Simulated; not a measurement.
# Surface bands of Fe(100), 13 layers

Aim: the slab bands of Fe(100), 13 layers, with their weight on the outer layers.

Method: plane-wave DFT, PBEsol, built-in PAW.

The experiments to compare with:

“Anisotropic work function of elemental crystals” (2019, arxiv:1902.07811) quotes from earlier work for Fe (clean (100) face, a compiled value): work function (clean (100) face, a compiled value) 4.75 eV.

## Step 1: The structure

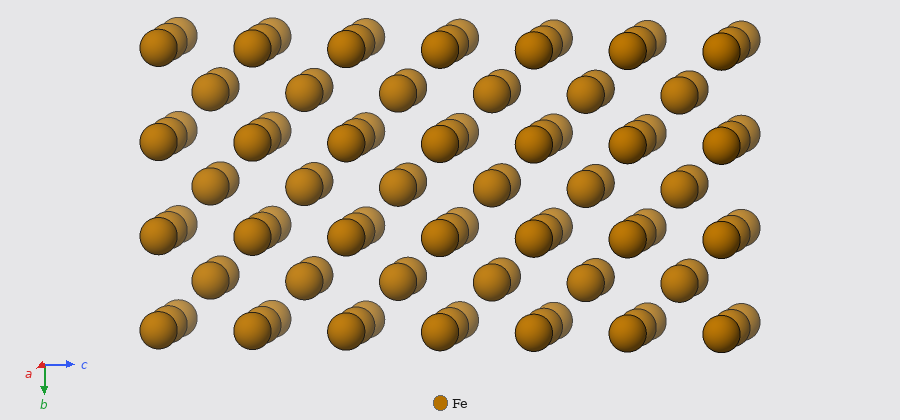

The starting structure, seen from the side, with the c axis across the page (iron orange). 2×3×1 cells are drawn. Some periodic images of atoms are drawn too.

The cell holds 13 atoms: 13 Fe. Cell: a = 2.870 Å, b = 2.870 Å, c = 35.220 Å, α = 90.0°, β = 90.0°, γ = 90.0°. Vacuum lies along c.

## Step 2: Relaxing the slab

The structure is relaxed first, because levels and dipoles at a surface follow the positions of the outer atoms.

The input, input.yaml:

```yaml
crystal:
  lattice:
    - [2.87, 0.0, 0.0]
    - [0.0, 2.87, 0.0]
    - [0.0, 0.0, 35.22]
  atoms:
    - { symbol: Fe, position: [0.0, 0.0, 0.2555366269], spin: 2.5 }
    - { symbol: Fe, position: [0.5, 0.5, 0.2962805224], spin: 2.5 }
    - { symbol: Fe, position: [0.0, 0.0, 0.3370244179], spin: 2.5 }
    - { symbol: Fe, position: [0.5, 0.5, 0.3777683135], spin: 2.5 }
    - { symbol: Fe, position: [0.0, 0.0, 0.418512209], spin: 2.5 }
    - { symbol: Fe, position: [0.5, 0.5, 0.4592561045], spin: 2.5 }
    - { symbol: Fe, position: [0.0, 0.0, 0.5], spin: 2.5 }
    - { symbol: Fe, position: [0.5, 0.5, 0.5407438955], spin: 2.5 }
    - { symbol: Fe, position: [0.0, 0.0, 0.581487791], spin: 2.5 }
    - { symbol: Fe, position: [0.5, 0.5, 0.6222316865], spin: 2.5 }
    - { symbol: Fe, position: [0.0, 0.0, 0.6629755821], spin: 2.5 }
    - { symbol: Fe, position: [0.5, 0.5, 0.7037194776], spin: 2.5 }
    - { symbol: Fe, position: [0.0, 0.0, 0.7444633731], spin: 2.5 }
magnetization:
  spin_polarized: true
kpoints:
  mp_grid: { grid: [14, 14, 1] }
hamiltonian:
  xc: pbesol
scf:
  occupations: { method: fermi_dirac, width: 0.1 }
  convergence: { dr2_threshold: 1.0e-08 }
efield:
  axis: 3
  dipole_correction: true
  ramp_position: 0.97
  ramp_width: 0.06
relax:
  f_tol: 0.01
  max_steps: 60
  constraints: [{ sites: [3, 4, 5, 6, 7, 8, 9] }]
output:
  write_potential: true
  write_density: true
  volumetric_format: npy
```

Command:

```sh
> dft run input.yaml --threads 4 --pin off --max-ram 12288MiB --backend cpu --events-out ev --progress --plain --runs-dir out
```

Numbers of over 12 decimals in the logs are rounded to 6 here.

What it wrote:

```text
Engine: dft, aarch64-unknown-linux-gnu
Pseudopotentials: kind: paw
Pseudopotential: Fe, paw, valence charge 16, recommended cutoff 420 eV (normal), Fe.paw
Functional definition: PBEsol
  exchange = pbesol_x
  correlation = pbesol_c
Crystal: 13 atoms, lattice volume = 290.104 Å³
Basis set: ecut = 420 eV, 5681 PW (Γ), exchange–correlation on 40×40×480 points (8 copies of the dense FFT grid, shifted against one another)
Bands: 145, of which v1, the nominal top of the filled ones, is band 104 counted from 1 (103 counted from 0)
Symmetry: 8 space group operations
k-points: 36 of 196
Non-local potential: Fe, projectors of the file, l = 0: 3, l = 1: 2, l = 2: 3, l = 3: 1
PAW form: soft (Blöchl's): semilocal exchange-correlation on the pseudo side does not see the compensation charge
PAW frozen core: Fe, regenerated for the run's functional, and the local potential with it (the file was generated under x = pbe(κ = 0.804, μ = 0.219515), c = pbe(β = 0.066725))
PAW one-centre angular grid: Fe, 590 points (default); XC on 64 Gauss nodes
Initial density: superposition of atomic densities (neutral atoms: chi_scale 0, normalization atom)
Starting moments: Σ|m| = 32.5 μB on 13 of 13 sites
Initial wavefunctions: pseudopotential atomic-orbital guess
Functional: x = pbesol(κ = 0.804, μ = 0.123457), c = pbesol(β = 0.046)
SCF iter   1: F=—  HF=-57832.136452 eV  |F-HF|=—  |Δ(HF+E_count)|=         —  Δρ=6.00e-2 (↑3.28e-2 ↓6.00e-2)  dr2=4.97e1  dr2_m=1.57e0  M=30.702 μB ∫|m|=31.073 μB  β_m=1.00  ethr=3.10e-3  p=0.000 e·Å  D=1.46e-13 V/Å  ΔV_dip=-0.00 eV  dr2_dipole=7.03e-7  V_vac-E_F(+/−)=7.86/7.86 eV  ⟨swp⟩=7.8  Hψ=46218  notcnv=0  defer=458
Mixer restart at iter 1: flushing history
efield: sawtooth ramp at fractional position 0.9700 (set: `efield.ramp_position`, or a place that a band, a saddle search or an elastic batch's reference lends), width 0.0600; the density the first Hamiltonian is built on has a dipole p = 0.000 e·Å; the dipole correction subtracts the counter field D = 1.46e-13 V/Å, which shifts the + side's vacuum level by -0.00 eV against the − side's; the planar-averaged density in the ramp window peaks in size at 9.9e-6 e/Å³
preconditioner: auto → LDOS  [metal: Δε(μ)=0.003 eV  Ē_g=6.968 eV  σ=0.100 eV  W_gap=0.01  n_scr=88 (ndim 8)  ℏωp=22.2 eV  f_vac=0.428  D(μ)=14.47/eV (n_scr^D=124)]
spin=Collinear: LDOS preconditioning applied to the charge; magnetization (m = ρ↑ − ρ↓) channel mixes plain (no charge-response kernel on spin).
SCF iter   2: F=—  HF=-57825.092046 eV  |F-HF|=—  |Δ(HF+E_count)|=    7.04e0  Δρ=1.52e-2 (↑1.52e-2 ↓1.38e-2)  dr2=6.92e0  dr2_m=3.30e-1  M=31.060 μB ∫|m|=32.073 μB  β_m=0.33  ethr=3.10e-3  p=-0.000 e·Å  D=-4.85e-6 V/Å  ΔV_dip=0.00 eV  dr2_dipole=2.58e-7  V_vac-E_F(+/−)=5.98/5.98 eV  ⟨swp⟩=3.6  Hψ=23315  notcnv=0  defer=984
density mixer auto → msr1: a metal under ldos (density of states about μ 2.86 of a free-electron gas's, 88 screened modes)
SCF iter   3: F=—  HF=-57828.168543 eV  |F-HF|=—  |Δ(HF+E_count)|=    3.08e0  Δρ=8.74e-3 (↑8.74e-3 ↓6.97e-3)  dr2=9.80e-1  dr2_m=1.07e-1  M=30.970 μB ∫|m|=32.206 μB  β_m=0.44  ethr=3.10e-3  p=-0.000 e·Å  D=-8.59e-6 V/Å  ΔV_dip=0.00 eV  dr2_dipole=1.38e-8  V_vac-E_F(+/−)=4.92/4.92 eV  ⟨swp⟩=2.6  Hψ=13559  notcnv=0  defer=968
SCF iter   4: F=—  HF=-57830.835408 eV  |F-HF|=—  |Δ(HF+E_count)|=    2.67e0  Δρ=4.78e-3 (↑4.78e-3 ↓3.53e-3)  dr2=1.68e-1  dr2_m=3.01e-2  M=31.006 μB ∫|m|=32.371 μB  β_m=0.58  ethr=4.71e-4  p=-0.000 e·Å  D=-8.38e-6 V/Å  ΔV_dip=0.00 eV  dr2_dipole=1.15e-8  V_vac-E_F(+/−)=4.07/4.07 eV  ⟨swp⟩=2.7  Hψ=17285  notcnv=0  defer=964
SCF iter   5: F=—  HF=-57831.420740 eV  |F-HF|=—  |Δ(HF+E_count)|=         —  Δρ=8.01e-3 (↑8.01e-3 ↓3.94e-3)  dr2=1.88e-1  dr2_m=8.13e-2  M=31.447 μB ∫|m|=32.777 μB  β_m=0.58  ethr=8.06e-5  p=-0.000 e·Å  D=-4.23e-6 V/Å  ΔV_dip=0.00 eV  dr2_dipole=1.11e-10  V_vac-E_F(+/−)=4.09/4.09 eV  ⟨swp⟩=2.3  Hψ=18596  notcnv=0  defer=966
SCF iter   6: F=—  HF=-57831.497986 eV  |F-HF|=—  |Δ(HF+E_count)|=   7.72e-2  Δρ=1.50e-3 (↑1.21e-3 ↓1.50e-3)  dr2=7.80e-3  dr2_m=3.06e-3  M=31.412 μB ∫|m|=32.741 μB  β_m=0.61  ethr=8.06e-5  p=-0.000 e·Å  D=-7.09e-7 V/Å  ΔV_dip=0.00 eV  dr2_dipole=2.64e-10  V_vac-E_F(+/−)=3.98/3.98 eV  ⟨swp⟩=2.1  Hψ=16962  notcnv=0  defer=976
SCF iter   7: F=—  HF=-57831.503900 eV  |F-HF|=—  |Δ(HF+E_count)|=   5.91e-3  Δρ=1.49e-3 (↑1.49e-3 ↓4.34e-4)  dr2=4.24e-3  dr2_m=2.08e-3  M=31.398 μB ∫|m|=32.743 μB  β_m=0.53  ethr=3.75e-6  p=-0.000 e·Å  D=-1.14e-6 V/Å  ΔV_dip=0.00 eV  dr2_dipole=2.13e-13  V_vac-E_F(+/−)=3.96/3.96 eV  ⟨swp⟩=3.0  Hψ=21579  notcnv=0  defer=975
SCF iter   8: F=—  HF=-57831.502587 eV  |F-HF|=—  |Δ(HF+E_count)|=   1.31e-3  Δρ=3.79e-4 (↑3.79e-4 ↓2.85e-4)  dr2=1.93e-4  dr2_m=2.44e-4  M=31.393 μB ∫|m|=32.739 μB  β_m=0.55  ethr=2.04e-6  p=-0.000 e·Å  D=-6.87e-7 V/Å  ΔV_dip=0.00 eV  dr2_dipole=2.59e-10  V_vac-E_F(+/−)=3.95/3.95 eV  ⟨swp⟩=2.1  Hψ=15105  notcnv=0  defer=975
SCF iter   9: F=—  HF=-57831.502641 eV  |F-HF|=—  |Δ(HF+E_count)|=   5.40e-5  Δρ=2.00e-4 (↑2.00e-4 ↓1.16e-4)  dr2=5.79e-5  dr2_m=5.21e-5  M=31.395 μB ∫|m|=32.742 μB  β_m=0.71  ethr=9.28e-8  p=-0.000 e·Å  D=-2.95e-7 V/Å  ΔV_dip=0.00 eV  dr2_dipole=1.11e-11  V_vac-E_F(+/−)=3.96/3.96 eV  ⟨swp⟩=3.1  Hψ=19357  notcnv=0  defer=975
SCF iter  10: F=—  HF=-57831.502728 eV  |F-HF|=—  |Δ(HF+E_count)|=   8.73e-5  Δρ=7.55e-5 (↑7.55e-5 ↓6.28e-5)  dr2=3.83e-5  dr2_m=2.51e-6  M=31.398 μB ∫|m|=32.744 μB  β_m=0.63  ethr=2.78e-8  p=-0.000 e·Å  D=-2.06e-8 V/Å  ΔV_dip=0.00 eV  dr2_dipole=1.00e-13  V_vac-E_F(+/−)=3.96/3.96 eV  ⟨swp⟩=2.3  Hψ=18374  notcnv=0  defer=975
SCF iter  11: F=—  HF=-57831.502721 eV  |F-HF|=—  |Δ(HF+E_count)|=   7.73e-6  Δρ=1.66e-5 (↑1.66e-5 ↓1.66e-5)  dr2=1.55e-6  dr2_m=3.39e-7  M=31.399 μB ∫|m|=32.745 μB  β_m=0.64  ethr=1.84e-8  p=-0.000 e·Å  D=-4.48e-8 V/Å  ΔV_dip=0.00 eV  dr2_dipole=2.83e-12  V_vac-E_F(+/−)=3.96/3.96 eV  ⟨swp⟩=2.2  Hψ=16404  notcnv=0  defer=975
SCF iter  12: F=—  HF=-57831.502721 eV  |F-HF|=—  |Δ(HF+E_count)|=   5.47e-7  Δρ=1.20e-5 (↑1.20e-5 ↓4.77e-6)  dr2=1.86e-7  dr2_m=1.53e-7  M=31.399 μB ∫|m|=32.746 μB  β_m=0.67  ethr=7.44e-10  p=-0.000 e·Å  D=-2.09e-8 V/Å  ΔV_dip=0.00 eV  dr2_dipole=8.08e-12  V_vac-E_F(+/−)=3.96/3.96 eV  ⟨swp⟩=3.2  Hψ=19356  notcnv=0  defer=975
[...]
SCF iter   7: F=—  HF=-57831.737205 eV  |F-HF|=—  |Δ(HF+E_count)|=   3.06e-6  Δρ=2.77e-5 (↑2.77e-5 ↓1.20e-5)  dr2=8.77e-6  dr2_m=8.51e-7  M=30.572 μB ∫|m|=31.795 μB  β_m=0.65  ethr=7.15e-9  p=0.000 e·Å  D=5.34e-9 V/Å  ΔV_dip=-0.00 eV  dr2_dipole=4.14e-16  V_vac-E_F(+/−)=4.01/4.01 eV  ⟨swp⟩=1.6  Hψ=11522  notcnv=0  defer=1000
SCF iter   8: F=—  HF=-57831.737207 eV  |F-HF|=—  |Δ(HF+E_count)|=   1.97e-6  Δρ=2.52e-5 (↑2.52e-5 ↓8.72e-6)  dr2=1.44e-6  dr2_m=4.77e-7  M=30.572 μB ∫|m|=31.795 μB  β_m=0.56  ethr=4.22e-9  p=0.000 e·Å  D=1.36e-9 V/Å  ΔV_dip=-0.00 eV  dr2_dipole=4.10e-13  V_vac-E_F(+/−)=4.01/4.01 eV  ⟨swp⟩=2.0  Hψ=13439  notcnv=0  defer=1000
SCF iter   9: F=—  HF=-57831.737207 eV  |F-HF|=—  |Δ(HF+E_count)|=   2.15e-7  Δρ=4.90e-6 (↑4.90e-6 ↓3.00e-6)  dr2=7.42e-8  dr2_m=2.93e-8  M=30.571 μB ∫|m|=31.794 μB  β_m=0.63  ethr=6.92e-10  p=-0.000 e·Å  D=-1.35e-9 V/Å  ΔV_dip=0.00 eV  dr2_dipole=2.68e-13  V_vac-E_F(+/−)=4.01/4.01 eV  ⟨swp⟩=2.4  Hψ=15248  notcnv=0  defer=1000
SCF iter  10: F=—  HF=-57831.737207 eV  |F-HF|=—  |Δ(HF+E_count)|=   7.03e-8  Δρ=3.36e-6 (↑3.36e-6 ↓1.34e-6)  dr2=5.64e-8  dr2_m=1.06e-8  M=30.571 μB ∫|m|=31.795 μB  β_m=0.53  ethr=3.57e-11  p=0.000 e·Å  D=4.09e-10 V/Å  ΔV_dip=-0.00 eV  dr2_dipole=2.02e-13  V_vac-E_F(+/−)=4.01/4.01 eV  ⟨swp⟩=3.0  Hψ=20009  notcnv=0  defer=1000
SCF iter  11: F=—  HF=-57831.737207 eV  |F-HF|=—  |Δ(HF+E_count)|=   6.93e-9  Δρ=1.79e-6 (↑1.79e-6 ↓8.56e-7)  dr2=3.17e-9  dr2_m=4.26e-9  M=30.571 μB ∫|m|=31.795 μB  β_m=0.55  ethr=2.71e-11  p=-0.000 e·Å  D=-4.35e-10 V/Å  ΔV_dip=0.00 eV  dr2_dipole=3.12e-14  V_vac-E_F(+/−)=4.01/4.01 eV  ⟨swp⟩=2.2  Hψ=14596  notcnv=0  defer=1000
SCF iter  12: F=—  HF=-57831.737207 eV  |F-HF|=—  |Δ(HF+E_count)|=   6.73e-9  Δρ=7.79e-7 (↑7.79e-7 ↓5.92e-7)  dr2=1.05e-9  dr2_m=1.08e-9  M=30.571 μB ∫|m|=31.795 μB  β_m=0.73  ethr=1.53e-12  p=-0.000 e·Å  D=-3.22e-10 V/Å  ΔV_dip=0.00 eV  dr2_dipole=6.69e-15  V_vac-E_F(+/−)=4.01/4.01 eV  ⟨swp⟩=3.2  Hψ=20116  notcnv=0  defer=1000
SCF iter  13: F=—  HF=-57831.737207 eV  |F-HF|=—  |Δ(HF+E_count)|=   7.95e-9  Δρ=1.08e-6 (↑8.59e-7 ↓1.08e-6)  dr2=2.08e-8  dr2_m=3.39e-10  M=30.571 μB ∫|m|=31.795 μB  β_m=0.64  ethr=1.00e-12  p=-0.000 e·Å  D=-1.10e-10 V/Å  ΔV_dip=0.00 eV  dr2_dipole=3.02e-14  V_vac-E_F(+/−)=4.01/4.01 eV  ⟨swp⟩=3.3  Hψ=22150  notcnv=0  defer=1000
SCF iter  14: F=-57831.737207 eV  HF=-57831.737207 eV  |F-HF|=1.60e-9  |Δ(HF+E_count)|=   1.45e-9  Δρ=3.50e-7 (↑3.50e-7 ↓2.45e-7)  dr2=2.79e-9  dr2_m=4.30e-11  M=30.571 μB ∫|m|=31.795 μB  ethr=1.00e-12  p=-0.000 e·Å  D=-1.93e-10 V/Å  ΔV_dip=0.00 eV  dr2_dipole=8.61e-15  V_vac-E_F(+/−)=4.01/4.01 eV  ⟨swp⟩=5.9  Hψ=57273  notcnv=0
SCF 4 converged in 14 iterations: F = -57831.737207 eV  dr2 = 2.79e-9
relax step   4: F+E_penalty+E_count = -57831.73720720 eV  Δ(F+E_penalty+E_count) = -1.127e-3 eV  max|allowed force component| = 3.747e-3 eV/Å  Δτ_max = 0.0181 Å  (14 SCF iters, accepted)
NSCF: frozen V_eff on 36 k-points
the band table was solved once a step of the walk had ended and its energy, with any forces and stress, was formed, with the checks that follow a solve (50680 applications of the Hamiltonian). They found nothing against the state; the energy, forces and stress were not computed again (output.eigenvalues in the input reference)
WARN: The output density's exchange-correlation potential varies sharply where the density is thin. Do not read a vacuum level from v_tot or v_xc, or from such a field of the output density. On a cell that repeats whose density bears no net charge and no dipole along the vacuum's axis use v_es (v_loc + v_h of the components); under efield.dipole_correction with no amplitude use v_es + v_field, which holds any externa [...]
SCF converged after 14 iterations
Magnetization: 30.5715 μB (119.2857 up, 88.7143 down)
Absolute magnetization: 31.7955 μB (∫|ρ↑−ρ↓|, with the PAW one-centre terms)
Spin contamination: 0.4610 ħ² per cell (⟨S²⟩ above its minimum at these occupations)
Per-site moments (μB) at R_I (Å): [(2.863143, 0.992103), (2.203408, 0.992103), (2.259343, 1.000400), (2.167976, 1.000400), (2.351041, 1.025266), (2.298864, 1.025266), (2.299958, 1.025266), (2.298864, 1.025266), (2.351041, 1.025266), (2.167976, 1.000400), (2.259343, 1.000400), (2.203408, 0.992103), (2.863143, 0.992103)]
Free energy (F): -57831.737207 eV
Harris-Foulkes:  -57831.737207 eV  (|F-HF|=1.60e-9)
Internal energy: -57831.269911 eV  (E = F + TS)
E sigma→0 (E₀):  -57831.503559 eV
Entropy (-TS):   -0.467296 eV (-35.946 meV/atom)
Fermi energy:    7.494045 eV
Dipole field:    D = 0.000000 V/Å  (p = 0.000000 e·Å, saw-weighted, corrected)
Work function:   Φ+ = 4.0118 eV   Φ− = 4.0118 eV
Levels:          The Fermi level and band energies are counted from a zero that moves with the ramp; work functions are not
--- Per-component energies (eV) ---
  E_band       = -5031.325487
  E_kinetic    = 4546.036471
  E_local      = -677707.550172  (includes V_loc(G=0)·N_el)
  E_nonlocal   = 2872.469172
  E_hartree    = 335547.993502
  E_xc         = -1514.635259
  E_vxc        = -1958.031684  (∫ρ·V_xc dr)
  E_paw        = -17362.509232  (= ΣΔE_a)
  E_vpaw       = -3880.270330  (= ΣTr[D̂ρ^β])
  E_aug_tail   = 0.010648  (compensation charges beyond the density's cutoff)
  E_efield     = 0.000000  (sawtooth field / dipole correction)
  E_vefield    = 0.000000  (∫n·V_field dr)
  E_ewald      = 295784.585337
  E_core_change = 2.329622  (= ΣΔE_core)
  E_smearing   = -0.467296  (= −TS)
  E_closure    = 0.000000  (closes the sum)
  Σ components = -57831.737207   (vs F -57831.737207, Δ=0.00e0)
--- Forces (eV/Å), atoms counted from 1 ---
  atom   1  Fe     0.00000000     0.00000000     0.00036659
  atom   2  Fe     0.00000000     0.00000000    -0.00231633
  atom   3  Fe     0.00000000     0.00000000     0.00374713
  atom   4  Fe     0.00000000     0.00000000     0.64495093
  atom   5  Fe    -0.00000000     0.00000000     0.12933966
  atom   6  Fe     0.00000000     0.00000000     0.02001061
  atom   7  Fe     0.00000000     0.00000000    -0.00000000
  atom   8  Fe    -0.00000000     0.00000000    -0.02001062
  atom   9  Fe     0.00000000     0.00000000    -0.12933965
  atom  10  Fe     0.00000000     0.00000000    -0.64495097
  atom  11  Fe    -0.00000000     0.00000000    -0.00374722
  atom  12  Fe    -0.00000000     0.00000000     0.00231638
  atom  13  Fe     0.00000000     0.00000000    -0.00036653
  max |Σ_I F_I| component: 1.11e-8 eV/Å
--- Band table (eV; the first three rows and the last of 72) ---
  k-point 0 ↑: bands = [... 100 lower, 6.0708, 6.0877, 6.2430, 6.3413, 6.4267, 6.4313, 6.4369, 6.4369, ... 37 higher]
  k-point 1 ↑: bands = [... 100 lower, 6.1218, 6.1381, 6.2613, 6.3495, 6.3838, 6.3934, 6.4479, 6.4537, ... 37 higher]
  k-point 2 ↑: bands = [... 100 lower, 6.1992, 6.2255, 6.2761, 6.2813, 6.3076, 6.3209, 6.4654, 6.4967, ... 37 higher]
  k-point 35 ↓: bands = [... 100 lower, 9.1968, 9.2322, 9.2544, 9.2544, 9.2958, 9.2958, 9.3255, 9.3255, ... 37 higher]
--- Relaxed structure (4 steps of the walk, 4 accepted, 0 SCFs on fresh bases) ---
  F+E_penalty+E_count = -57831.73720720 eV   max|allowed force component| = 3.747e-3 eV/Å
  atoms:
    - { symbol: Fe, position: [0, 0.0, 0.263795] }
    - { symbol: Fe, position: [0.5, 0.5, 0.300443] }
    - { symbol: Fe, position: [0, 0.0, 0.340067] }
    - { symbol: Fe, position: [0.5, 0.5, 0.3777683135] }
    - { symbol: Fe, position: [0.0, 0.0, 0.418512] }
    - { symbol: Fe, position: [0.5, 0.5, 0.459256] }
    - { symbol: Fe, position: [0.0, 0.0, 0.500000] }
    - { symbol: Fe, position: [0.5, 0.5, 0.5407438955] }
    - { symbol: Fe, position: [0.0, 0.0, 0.581487791] }
    - { symbol: Fe, position: [0.5, 0.5, 0.622232] }
    - { symbol: Fe, position: [0, 0.0, 0.659933] }
    - { symbol: Fe, position: [0.5, 0.5, 0.699557] }
    - { symbol: Fe, position: [0, 0.0, 0.736205] }
```

Elapsed: 13 min, on 4 threads of Arm Neoverse V1, shared host; peak memory 2.5 GiB; 51 min of CPU time.

The steps of the relaxation:

```csv
step,energy less that of the first step (eV),largest force component (eV/Å)
1,0.0000,0.8241
2,-0.1817,0.4396
3,-0.2334,0.0499
4,-0.2345,0.0037
```

The run keeps the 8 symmetry operations that it works with, so distortions that break them were not tested.

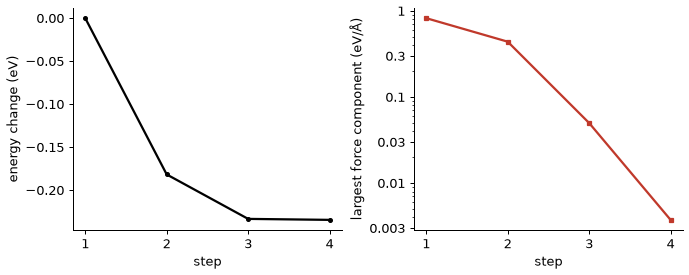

Energy and largest force along the relaxation.

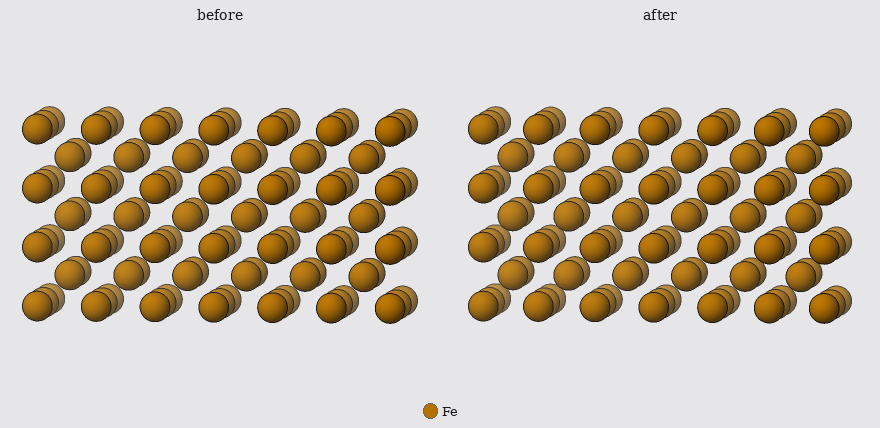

The structure before and after the relaxation, drawn at the same scale.

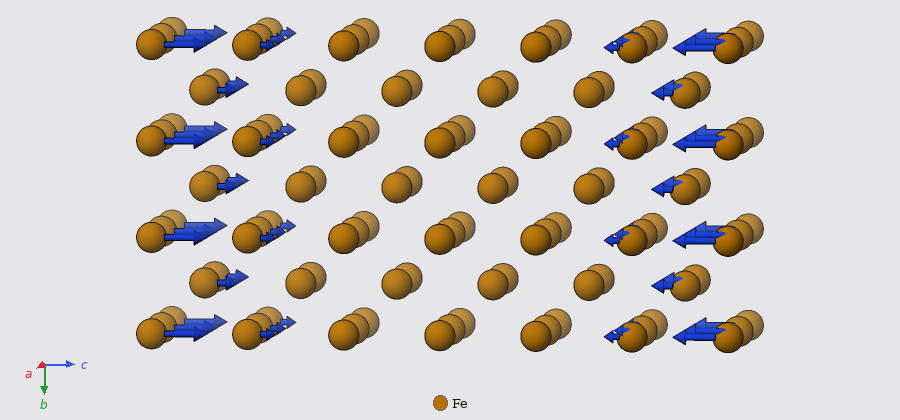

Displacements in the relaxation, exaggerated; the longest in the cell stands for 0.29 Å. 2×3×1 cells are drawn. Some periodic images of atoms are drawn too.

The atoms that moved most (Å):

```csv
atom,dx,dy,dz,length
Fe13,0.000,0.000,-0.291,0.291
Fe1,0.000,0.000,0.291,0.291
Fe12,0.000,0.000,-0.147,0.147
Fe2,0.000,0.000,0.147,0.147
Fe11,0.000,0.000,-0.107,0.107
Fe3,0.000,0.000,0.107,0.107
```

This step gave:

* energy at zero smearing: -57831.5036 eV
* total moment: 30.57 μB
* work function, upper face: 4.012 eV

Site moment by atom:

```csv
atom,site moment (μB)
Fe1,2.86
Fe2,2.20
Fe3,2.26
Fe4,2.17
Fe5,2.35
Fe6,2.30
Fe7,2.30
Fe8,2.30
Fe9,2.35
Fe10,2.17
Fe11,2.26
Fe12,2.20
Fe13,2.86
```

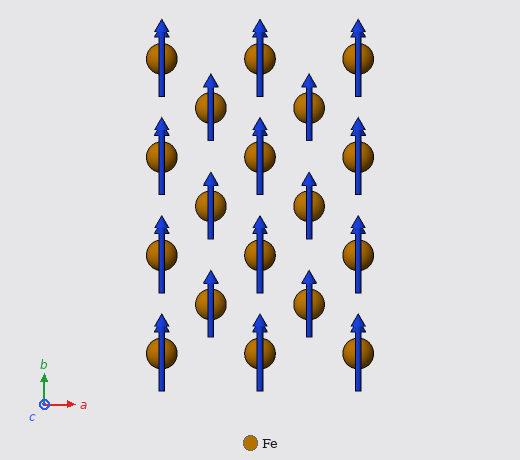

Site moment as arrows, the longest 2.86 μB. Up and down stand for the sign. Arrows give size and sign along the axis of quantisation, drawn up and down the page. 2×3×1 cells are drawn. Some periodic images of atoms are drawn too.

The relaxation took 4 steps and lowered the energy by 0.23 eV; the largest force on the free atoms ends at 0.0037 eV/Å.

The work function of the upper face is 4.01 eV.

(Part 1 of 2 ends here.)

[Logs are printed without paths, hosts, clocks, repeated set-up lines and the standing remarks that a program may print on its own settings, such as how far it seeks lower states.]

[Hosts, paths, dates, database ids (printed as entryN), source tags and the programs' standing remarks are cut or masked in the printed files.]

[Maps of the electrostatic potential energy from the program leave out the sawtooth potential of an applied field or a dipole correction, so their vacuum need not be flat; planar profiles and work functions include it.]
